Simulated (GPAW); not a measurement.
## AgI (F-43m): how ε∞ follows the gap

The empty bands of AgI (F-43m) are shifted up rigidly by Δ, and ε∞ is computed for each shift.

Cell: a, b, c = 4.577, 4.577, 4.577 Å (primitive vectors), 2 atoms.

Method: GPAW 26.7.0, PBE, RPA, k-mesh 9×9×9, local fields up to 50 eV, Lorentzian half width 0.15 eV.

Launch of the response step: `OMP_NUM_THREADS=1 python df.py`. The series took 3.7 min in all, its band step included, on 1 thread of Arm Neoverse V1, on a shared host.

```
Δ (eV)     ε∞
  0.00  5.049
  0.40  4.734
  0.80  4.477
  1.20  4.262
  1.60  4.077
  2.00      ?
```

With one effective transition at E₀ and fixed dipole strength, ε∞ − 1 = A/(E₀ + Δ), so 1/(ε∞ − 1) is linear in Δ.

Working, on the rows shown:

| x = Δ (eV) | y = 1/(ε∞ − 1) |
| --- | --- |
| 0 | 0.246975 |
| 0.4 | 0.267809 |
| 0.8 | 0.287604 |
| 1.2 | 0.30656 |
| 1.6 | 0.324992 |

Means: x̄ = 0.8, ȳ = 0.28679. Σ(x − x̄)(y − ȳ) = 0.07791, Σ(x − x̄)² = 1.6. Slope = 0.07791 / 1.6 = 0.0487; intercept = ȳ − slope · x̄ = 0.24783. Turned back into ε∞, the line misses the rows shown by at most 0.014.

Predict the last column of the withheld row from the fit.

At x = 2 the line gives y = 0.34522, that is 3.897. The run gave 3.916, so the extrapolation is off by 0.019, 1.7 % of the range in the table.

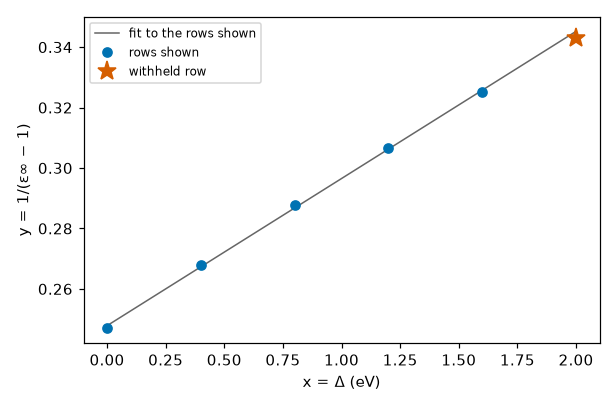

Refitted with all rows, the slope is 0.04788 and the intercept 0.24827. These give E₀ = intercept/slope = 5.2 eV, far above the least direct gap of 1.34 eV: most of the screening comes from transitions well over the edge. Over the first step ε∞ falls by 16 % per eV. The cell comes from an older database entry, whose edges can be off by a per cent or so. Excitons are left out; PBE gaps are as a rule too small. The values come from a sum over the points of one k-mesh and carry its error, which grows as the direct gap shrinks. This version of GPAW has incomplete matrix elements in the optical limit, which can lower ε − 1 by up to a tenth where first-row anions or d states rule. Spin-orbit coupling is left out.

[Logs are printed without paths, hosts, clocks, repeated set-up lines and the standing remarks that a program may print on its own settings, such as how far it seeks lower states.]
